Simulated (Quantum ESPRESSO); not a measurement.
# Collinear magnetic orders of BaFeO3 with Quantum ESPRESSO, part 2 of 3

Aim: find out which collinear order of BaFeO3 costs least.

Quantum ESPRESSO 7.5; PBE with U = 4.5 eV on Fe d (ortho-atomic projectors); plane waves with GBRV 1.5 PBE potentials, no spin-orbit coupling.

So far, absolute magnetization (μB): step 2 (run 1 (ferro +)) 4.38.

## 3. Run 2, typed as antiferro q=(1/2,1/2,1/2) +−

This order needs a doubled cell of 10 atoms. The wavevector q is in fractions of the reciprocal vectors of the crystal's primitive cell, as the cells of these inputs are built from it; moments change sign between cells as cos(2π q·R).

Contents of pw.in:

```
&CONTROL
  calculation = 'scf'
  prefix = 'pwscf'
  outdir = './tmp'
  pseudo_dir = './pseudo'
  disk_io = 'nowf'
/
&SYSTEM
  ibrav = 0
  celldm(1) = 8
  nat = 10
  ntyp = 4
  ecutwfc = 40
  ecutrho = 280
  nbnd = 58
  occupations = 'smearing'
  smearing = 'fd'
  degauss = 0.00367493
  nspin = 2
  starting_magnetization(1) = 0
  starting_magnetization(2) = 0.25
  starting_magnetization(3) = -0.25
  starting_magnetization(4) = 0
/
&ELECTRONS
  conv_thr = 2d-08
  electron_maxstep = 150
  mixing_beta = 0.3
/
ATOMIC_SPECIES
Ba    137.3270 ba_pbe_v1.uspp.F.UPF
Fe1    55.8450 fe_pbe_v1.5.uspp.F.UPF
Fe2    55.8450 fe_pbe_v1.5.uspp.F.UPF
O      15.9990 o_pbe_v1.2.uspp.F.UPF
CELL_PARAMETERS alat
   1.8668446939339    0.0000000000000    0.0000000000000
   0.9334223469669    0.9334223469669    0.0000000000000
   0.9334223469669    0.0000000000000    0.9334223469669
ATOMIC_POSITIONS crystal
Ba      0.0000000000    0.0000000000    0.0000000000
Ba      0.5000000000    0.0000000000    0.0000000000
Fe1     0.7500000000    0.5000000000    0.5000000000
Fe2     0.2500000000    0.5000000000    0.5000000000
O       0.5000000000    0.5000000000    0.5000000000
O       0.0000000000    0.5000000000    0.5000000000
O       0.0000000000    0.0000000000    0.5000000000
O       0.5000000000    0.0000000000    0.5000000000
O       0.0000000000    0.5000000000    0.0000000000
O       0.5000000000    0.5000000000    0.0000000000
K_POINTS automatic
3 6 6 0 0 0
HUBBARD {ortho-atomic}
U Fe1-3d 4.5000
U Fe2-3d 4.5000
```

The run is started by

```
OMP_NUM_THREADS=1 mpirun -n 4 pw.x -nk 4 -in pw.in > pw.out
```

Output:

```text
[banner, memory and clock lines left out]
Program PWSCF v.7.5 starts

     Message from routine setup:
     using ibrav=0 with symmetry is DISCOURAGED, use correct ibrav instead

     bravais-lattice index     =            0
     lattice parameter (alat)  =       8.0000  a.u.
     unit-cell volume          =     832.7882 (a.u.)^3
     number of atoms/cell      =           10
     number of atomic types    =            4
     number of electrons       =        88.00
     number of Kohn-Sham states=           58
     kinetic-energy cutoff     =      40.0000  Ry
     charge density cutoff     =     280.0000  Ry
     scf convergence threshold =      2.0E-08
     mixing beta               =       0.3000
     number of iterations used =            8  plain     mixing
     Exchange-correlation= SLA  PW   PBE  PBE
                           (   1   4   3   4   0   0   0)
     Hubbard projectors: ortho-atomic
     Hubbard parameters of DFT+U (Dudarev formulation) in eV:
     U(Fe1-3d) =  4.5000
     U(Fe2-3d) =  4.5000

     Internal variables: lda_plus_u =T, lda_plus_u_kind = 0

     Internal variables: orbital_resolved =F, hub_pot_fix =F, apply_U = F

     celldm(1)=   8.000000  celldm(2)=   0.000000  celldm(3)=   0.000000
     celldm(4)=   0.000000  celldm(5)=   0.000000  celldm(6)=   0.000000

     crystal axes: (cart. coord. in units of alat)
               a(1) = (   1.866845   0.000000   0.000000 )
               a(2) = (   0.933422   0.933422   0.000000 )
               a(3) = (   0.933422   0.000000   0.933422 )

     reciprocal axes: (cart. coord. in units 2 pi/alat)
               b(1) = (  0.535663 -0.535663 -0.535663 )
               b(2) = (  0.000000  1.071326  0.000000 )
               b(3) = (  0.000000  0.000000  1.071326 )

     PseudoPot. # 1 for Ba read from file:
     ba_pbe_v1.uspp.F.UPF
     Pseudo is Ultrasoft + core correction, Zval = 10.0

     PseudoPot. # 2 for Fe read from file:
     fe_pbe_v1.5.uspp.F.UPF
     Pseudo is Ultrasoft + core correction, Zval = 16.0

     PseudoPot. # 3 for Fe read from file:
     fe_pbe_v1.5.uspp.F.UPF
     Pseudo is Ultrasoft + core correction, Zval = 16.0

     PseudoPot. # 4 for O  read from file:
     o_pbe_v1.2.uspp.F.UPF
     Pseudo is Ultrasoft + core correction, Zval =  6.0

     atomic species   valence    mass     pseudopotential
     Ba               10.00   137.32700     Ba( 1.00)
     Fe1              16.00    55.84500     Fe( 1.00)
     Fe2              16.00    55.84500     Fe( 1.00)
     O                 6.00    15.99900     O ( 1.00)

     Starting magnetic structure
     atomic species   magnetization
     Ba              0.000
     Fe1             0.250
     Fe2            -0.250
     O               0.000

     48 Sym. Ops., with inversion, found (24 have fractional translation)

   Cartesian axes

     site n.     atom                  positions (alat units)
         1        Ba     tau(   1) = (   0.0000000   0.0000000   0.0000000  )
         2        Ba     tau(   2) = (   0.9334223   0.0000000   0.0000000  )
         3        Fe1    tau(   3) = (   2.3335559   0.4667112   0.4667112  )
         4        Fe2    tau(   4) = (   1.4001335   0.4667112   0.4667112  )
         5        O      tau(   5) = (   1.8668447   0.4667112   0.4667112  )
         6        O      tau(   6) = (   0.9334223   0.4667112   0.4667112  )
         7        O      tau(   7) = (   0.4667112   0.0000000   0.4667112  )
         8        O      tau(   8) = (   1.4001335   0.0000000   0.4667112  )
         9        O      tau(   9) = (   0.4667112   0.4667112   0.0000000  )
        10        O      tau(  10) = (   1.4001335   0.4667112   0.0000000  )

     number of k points=    10  Fermi-Dirac smearing, width (Ry)=  0.0037
                       cart. coord. in units 2pi/alat
        k(    1) = (   0.0000000   0.0000000   0.0000000), wk =   0.0092593
        k(    2) = (   0.0000000   0.0000000   0.1785544), wk =   0.0555556
        k(    3) = (   0.0000000   0.0000000   0.3571088), wk =   0.0555556
        k(    4) = (   0.0000000   0.0000000  -0.5356632), wk =   0.0277778
        k(    5) = (   0.0000000   0.1785544   0.1785544), wk =   0.1111111
        [... 5 further k-points ...]

     Dense  grid:    65955 G-vectors     FFT dimensions: (  80,  60,  60)

     Smooth grid:    28475 G-vectors     FFT dimensions: (  64,  45,  45)

     Check: negative core charge=   -0.000020
     Generating pointlists ...
     new r_m :   0.2723 (alat units)  2.1781 (a.u.) for type    1
     new r_m :   0.1925 (alat units)  1.5401 (a.u.) for type    2
     new r_m :   0.1925 (alat units)  1.5401 (a.u.) for type    3
     new r_m :   0.1925 (alat units)  1.5401 (a.u.) for type    4

     Initial potential from superposition of free atoms

     starting charge      85.9700, renormalised to      88.0000

     negative rho (up, down):  9.631E-02 9.631E-02

     STARTING HUBBARD OCCUPATIONS:

     =================== HUBBARD OCCUPATIONS ===================
     ------------------------ ATOM    3 ------------------------
     Tr[ns(  3)] (up, down, total) =   5.00000  0.00000  5.00000
     Atomic magnetic moment for atom   3 =   5.00000
     [... lines left out ...]
     ------------------------ ATOM    4 ------------------------
     Tr[ns(  4)] (up, down, total) =   0.00000  5.00000  5.00000
     Atomic magnetic moment for atom   4 =  -5.00000
     [... lines left out ...]
     Number of occupied Hubbard levels =   10.0000

     Atomic wfc used for Hubbard projectors are orthogonalized

     Starting wfcs are   76 randomized atomic wfcs

     Self-consistent Calculation

     iteration #  1     ecut=    40.00 Ry     beta= 0.30
     Davidson diagonalization with overlap
     ethr =  1.00E-02,  avg # of iterations =  2.0

     =================== HUBBARD OCCUPATIONS ===================
     ------------------------ ATOM    3 ------------------------
     Tr[ns(  3)] (up, down, total) =   4.52546  0.39192  4.91738
     Atomic magnetic moment for atom   3 =   4.13353
     [... lines left out ...]
     ------------------------ ATOM    4 ------------------------
     Tr[ns(  4)] (up, down, total) =   0.39191  4.52555  4.91746
     Atomic magnetic moment for atom   4 =  -4.13364
     [... lines left out ...]
     Number of occupied Hubbard levels =    9.8348

     negative rho (up, down):  9.319E-02 9.319E-02

     total energy              =    -834.44205527 Ry
     estimated scf accuracy    <       2.48199761 Ry

     total magnetization       =    -0.00 Bohr mag/cell
     absolute magnetization    =     8.46 Bohr mag/cell

     iteration #  2     ecut=    40.00 Ry     beta= 0.30
     Davidson diagonalization with overlap
     ethr =  2.82E-03,  avg # of iterations =  2.0

     negative rho (up, down):  9.197E-02 9.197E-02

     total energy              =    -834.77673166 Ry
     estimated scf accuracy    <       2.65137278 Ry

     total magnetization       =    -0.00 Bohr mag/cell
     absolute magnetization    =     6.57 Bohr mag/cell

     [... further iterations left out ...]

     iteration # 12     ecut=    40.00 Ry     beta= 0.30
     Davidson diagonalization with overlap
     ethr =  2.77E-10,  avg # of iterations =  2.0

     negative rho (up, down):  8.597E-02 8.597E-02

     total energy              =    -835.16808189 Ry
     estimated scf accuracy    <       0.00000004 Ry

     total magnetization       =    -0.00 Bohr mag/cell
     absolute magnetization    =     8.03 Bohr mag/cell

     iteration # 13     ecut=    40.00 Ry     beta= 0.30
     Davidson diagonalization with overlap
     ethr =  4.61E-11,  avg # of iterations =  2.0

     negative rho (up, down):  8.597E-02 8.597E-02

     Magnetic moment per site  (integrated on atomic sphere of radius R)
     atom   1 (R=0.272)  charge=  6.7981  magn=  0.0000
     atom   2 (R=0.272)  charge=  6.7981  magn=  0.0000
     atom   3 (R=0.193)  charge= 12.9583  magn=  3.5985
     atom   4 (R=0.193)  charge= 12.9583  magn= -3.5985
     atom   5 (R=0.193)  charge=  5.3898  magn=  0.0000
     atom   6 (R=0.193)  charge=  5.3898  magn=  0.0000
     atom   7 (R=0.193)  charge=  5.3898  magn=  0.0000
     atom   8 (R=0.193)  charge=  5.3898  magn=  0.0000
     atom   9 (R=0.193)  charge=  5.3898  magn=  0.0000
     atom  10 (R=0.193)  charge=  5.3898  magn=  0.0000

     End of self-consistent calculation

     =================== HUBBARD OCCUPATIONS ===================
     ------------------------ ATOM    3 ------------------------
     Tr[ns(  3)] (up, down, total) =   4.81869  0.94062  5.75931
     Atomic magnetic moment for atom   3 =   3.87807
     [... lines left out ...]
     ------------------------ ATOM    4 ------------------------
     Tr[ns(  4)] (up, down, total) =   0.94060  4.81868  5.75927
     Atomic magnetic moment for atom   4 =  -3.87808
     [... lines left out ...]
     Number of occupied Hubbard levels =   11.5186

     [... lines left out ...]
     the Fermi energy is    10.5794 ev

!    total energy              =    -835.16808197 Ry
     estimated scf accuracy    <          9.2E-09 Ry
     smearing contrib. (-TS)   =      -0.00299410 Ry
     internal energy E=F+TS    =    -835.16508788 Ry

     The total energy is F=E-TS. E is the sum of the following terms:
     one-electron contribution =    -406.33117998 Ry
     hartree contribution      =     254.96365789 Ry
     xc contribution           =    -158.09296250 Ry
     ewald contribution        =    -525.99848212 Ry
     Hubbard energy            =       0.29387884 Ry

     total magnetization       =     0.00 Bohr mag/cell
     absolute magnetization    =     8.03 Bohr mag/cell

     convergence has been achieved in  13 iterations
```

Elapsed: 71 s, on 4 MPI ranks of Intel Xeon Platinum 8375C at 2.90GHz (Ice Lake), shared host; peak memory 0.9 GiB; 4.7 min of CPU time.

Spin moment in the atom's sphere by atom:

```tsv
atom	spin moment in the atom's sphere (μB)
Ba1	0.00
Ba2	0.00
Fe3	3.60
Fe4	-3.60
O5	0.00
O6	0.00
O7	0.00
O8	0.00
O9	0.00
O10	0.00
```

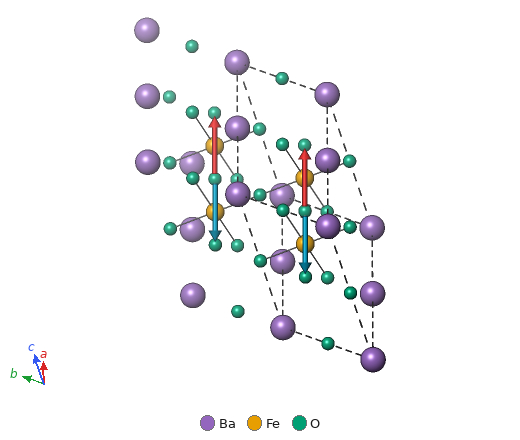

Spin moment in the atom's sphere as arrows, the longest 3.60 μB. Up and down stand for the sign. Arrows give size and sign along the axis of quantisation, drawn up and down the page. The two directions have two colours. 1×2×1 cells are drawn. Some periodic images of atoms are drawn too.

Read from the output:

```
smearing term TS       : 0.04074 eV
magnetization          : 0 μB
absolute magnetization : 8.026 μB
final state            : antiferromagnetic
```

## 4. Run 3 (antiferro q=(0,1/2,1/2) +−)

This order needs a doubled cell of 10 atoms.

Contents of pw.in:

```
&CONTROL
  calculation = 'scf'
  prefix = 'pwscf'
  outdir = './tmp'
  pseudo_dir = './pseudo'
  disk_io = 'nowf'
/
&SYSTEM
  ibrav = 0
  celldm(1) = 8
  nat = 10
  ntyp = 4
  ecutwfc = 40
  ecutrho = 280
  nbnd = 58
  occupations = 'smearing'
  smearing = 'fd'
  degauss = 0.00367493
  nspin = 2
  starting_magnetization(1) = 0
  starting_magnetization(2) = 0.25
  starting_magnetization(3) = -0.25
  starting_magnetization(4) = 0
/
&ELECTRONS
  conv_thr = 2d-08
  electron_maxstep = 150
  mixing_beta = 0.3
/
ATOMIC_SPECIES
Ba    137.3270 ba_pbe_v1.uspp.F.UPF
Fe1    55.8450 fe_pbe_v1.5.uspp.F.UPF
Fe2    55.8450 fe_pbe_v1.5.uspp.F.UPF
O      15.9990 o_pbe_v1.2.uspp.F.UPF
CELL_PARAMETERS alat
   0.9334223469669    0.0000000000000    0.0000000000000
   0.0000000000000    1.8668446939339    0.0000000000000
   0.0000000000000    0.9334223469669    0.9334223469669
ATOMIC_POSITIONS crystal
Ba      0.0000000000    0.0000000000    0.0000000000
Ba      0.0000000000    0.5000000000    0.0000000000
Fe1     0.5000000000    0.0000000000    0.5000000000
Fe2     0.5000000000    0.5000000000    0.5000000000
O       0.0000000000    0.0000000000    0.5000000000
O       0.0000000000    0.5000000000    0.5000000000
O       0.5000000000    0.7500000000    0.5000000000
O       0.5000000000    0.2500000000    0.5000000000
O       0.5000000000    0.2500000000    0.0000000000
O       0.5000000000    0.7500000000    0.0000000000
K_POINTS automatic
6 3 6 0 0 0
HUBBARD {ortho-atomic}
U Fe1-3d 4.5000
U Fe2-3d 4.5000
```

Output:

```text
     [... lines left out ...]
Program PWSCF v.7.5 starts
     [... lines left out ...]
     number of atoms/cell      =           10
     [... lines left out ...]
     number of electrons       =        88.00
     number of Kohn-Sham states=           58
     kinetic-energy cutoff     =      40.0000  Ry
     charge density cutoff     =     280.0000  Ry
     scf convergence threshold =      2.0E-08
     [... lines left out ...]
     16 Sym. Ops., with inversion, found ( 8 have fractional translation)
     [... lines left out ...]
     number of k points=    24  Fermi-Dirac smearing, width (Ry)=  0.0037
     [... lines left out ...]
     iteration # 14     ecut=    40.00 Ry     beta= 0.30
     [... lines left out ...]
     Magnetic moment per site  (integrated on atomic sphere of radius R)
     atom   1 (R=0.272)  charge=  6.7995  magn=  0.0000
     atom   2 (R=0.272)  charge=  6.7995  magn= -0.0000
     atom   3 (R=0.193)  charge= 12.9452  magn=  3.5985
     atom   4 (R=0.193)  charge= 12.9452  magn= -3.5985
     atom   5 (R=0.193)  charge=  5.3899  magn=  0.0732
     atom   6 (R=0.193)  charge=  5.3899  magn= -0.0732
     atom   7 (R=0.193)  charge=  5.3944  magn= -0.0000
     atom   8 (R=0.193)  charge=  5.3944  magn= -0.0000
     atom   9 (R=0.193)  charge=  5.3944  magn= -0.0000
     atom  10 (R=0.193)  charge=  5.3944  magn= -0.0000
     [... lines left out ...]
     Tr[ns(  3)] (up, down, total) =   4.80909  0.93566  5.74475
     [... lines left out ...]
     Tr[ns(  4)] (up, down, total) =   0.93567  4.80909  5.74477
     [... lines left out ...]
     the Fermi energy is    10.5914 ev
!    total energy              =    -835.18235721 Ry
     estimated scf accuracy    <       0.00000002 Ry
     smearing contrib. (-TS)   =      -0.00314689 Ry
     [... lines left out ...]
     total magnetization       =    -0.00 Bohr mag/cell
     absolute magnetization    =     8.34 Bohr mag/cell
     convergence has been achieved in  14 iterations
```

Wall time 1.7 min (4 MPI ranks); peak memory 1 GiB.

Spin moment in the atom's sphere by atom:

```tsv
atom	spin moment in the atom's sphere (μB)
Ba1	0.00
Ba2	0.00
Fe3	3.60
Fe4	-3.60
O5	0.07
O6	-0.07
O7	0.00
O8	0.00
O9	0.00
O10	0.00
```

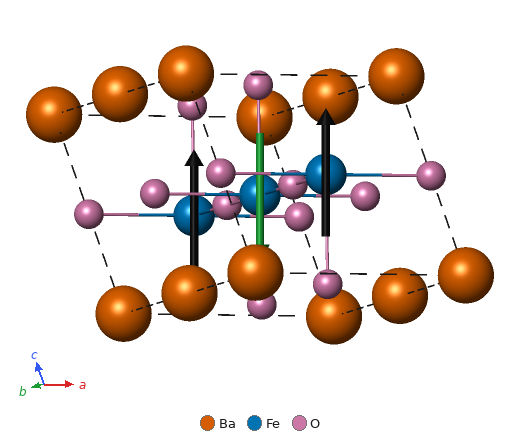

Spin moment in the atom's sphere as arrows, the longest 3.60 μB. Up and down stand for the sign. Arrows give size and sign along the axis of quantisation, drawn up and down the page. The two directions have two colours. Some periodic images of atoms are drawn too.

Numbers from this step:

| Quantity | Value |
| --- | --- |
| smearing term TS | 0.04282 eV |
| magnetization | 0 μB |
| absolute magnetization | 8.337 μB |
| final state | antiferromagnetic |

(Part 2 of 3 ends here.)

[Logs and program files are shortened in this print: banners, set-up blocks, solver, clock and traceback lines can be left out without a mark of their own.]

[Logs are printed without paths, hosts, clocks, repeated set-up lines and the standing remarks that a program may print on its own settings, such as how far it seeks lower states.]

[Hosts, paths, dates, database ids (printed as entryN), source tags and the programs' standing remarks are cut or masked in the printed files.]

[Where a cell is said to come from a database of computed structures, the database is the Materials Project.]
